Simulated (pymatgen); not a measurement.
# Diffraction lines of CeAgSb₂

CeAgSb₂, tetragonal, space group P4/nmm (No. 129); a = 4.364 Å and c = 10.722 Å. The neutron powder pattern was calculated from the crystal structure from 5° to 80° for neutrons of 2.52 Å (kinematic theory, the nuclei alone scatter, the atoms at rest). Lines under 0.5 % of the strongest are left out.

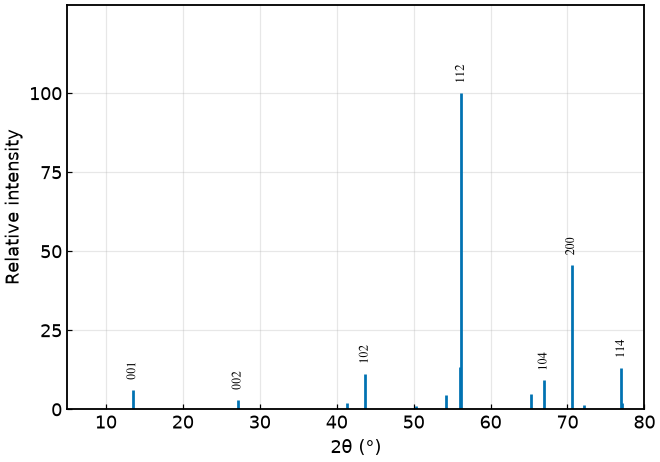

(112) dominates at 2θ = 56.21° (d = 2.675 Å). The next strongest, (200) at 70.54°, reaches 45 % of it. The lines (001) and (004) are orders of reflection by the same planes, stacked along the long c axis. The first line, (001) at 13.50°, comes from the widest-spaced planes that reflect noticeably, 10.722 Å apart.

The nine strongest lines:

| 2θ (°) | d (Å) | hkl | planes | relative intensity |
| --- | --- | --- | --- | --- |
| 13.50 | 10.722 | 001 | 2 | 6 |
| 43.71 | 3.385 | 102 | 8 | 11 |
| 54.22 | 2.765 | 103 | 8 | 4 |
| 56.08 | 2.680 | 004 | 2 | 13 |
| 56.21 | 2.675 | 112 | 8 | 100 |
| 65.29 | 2.336 | 113 | 8 | 5 |
| 66.96 | 2.284 | 104 | 8 | 9 |
| 70.54 | 2.182 | 200 | 4 | 45 |
| 77.02 | 2.024 | 114 | 8 | 13 |

Run time: 2.1 s on 1 thread of AMD EPYC 7R43 (Zen 3), shared host (pymatgen, neutron powder pattern, CeAgSb2).
